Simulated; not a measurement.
# MgGaPS: the cost of one run

Method: DFT PBE, scalar-relativistic, plane waves, PAW.

**1. The structure to begin with**

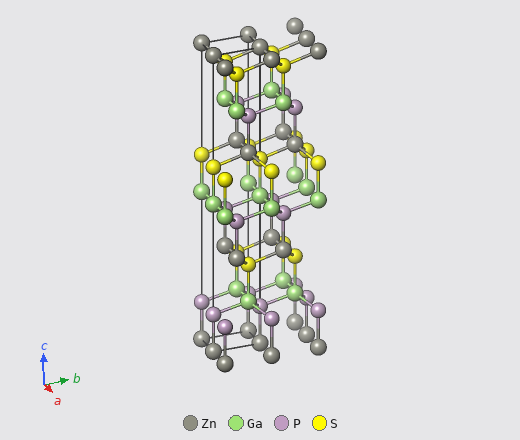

Start, viewed slightly off an axis; zinc grey, gallium green, phosphorus pink, sulfur yellow. 2×2×1 cells are drawn. Atoms on the faces are drawn again on the opposite ones. The cell drawn here is the conventional one.

Coordinates:

```
Zn Ga P S
1.0
     1.93891    1.11943    6.33727
    -1.93891    1.11943    6.33727
     0.00000   -2.23887    6.33727
Zn Ga P S
1 1 1 1
Direct
  0.99850 0.99850 0.99850
  0.50113 0.50113 0.50113
  0.87407 0.87407 0.87407
  0.37630 0.37630 0.37630
```

The structure comes from the Materials Project (structure only).

**2. Substitution of an element, cell strained: Zn → Mg, first probe**

The change: Mg takes all sites of Zn, and lengths are scaled by 1.025 as a first guess of the size; strain xx, yy, zz, yz, xz, xy = -1.7, -1.7, -1.7, +0.0, +0.0, +0.0 %.

Input file input.yaml:

```yaml
crystal:
  lattice:
    - [1.9543962464, 1.1283711991, 6.3878760366]
    - [-1.9543962464, 1.1283711991, 6.3878760366]
    - [0.0, -2.256742398, 6.3878760366]
  atoms:
    - { symbol: Mg, position: [0.998499, 0.998499, 0.998499] }
    - { symbol: Ga, position: [0.501131, 0.501131, 0.501131] }
    - { symbol: P, position: [0.874067, 0.874067, 0.874067] }
    - { symbol: S, position: [0.376303, 0.376303, 0.376303] }
basis:
  ecutwfc: 420
kpoints:
  mp_grid: { grid: [6, 6, 6] }
hamiltonian:
  xc: pbe
scf:
  occupations: { method: gaussian, width: 0.1 }
output:
  forces: true
  stress: true
  eigenvalues: true
```

Run with:

```bash
> dft run input.yaml --threads 1 --pin off --max-ram 1331MiB --backend cpu --events-out ev --progress --plain --runs-dir out
```

**Question.** How long does this run take on 1 thread of an x86-64 CPU, shared host, and how much memory does it need?

About 11 s, with a peak of 0.37 GiB.
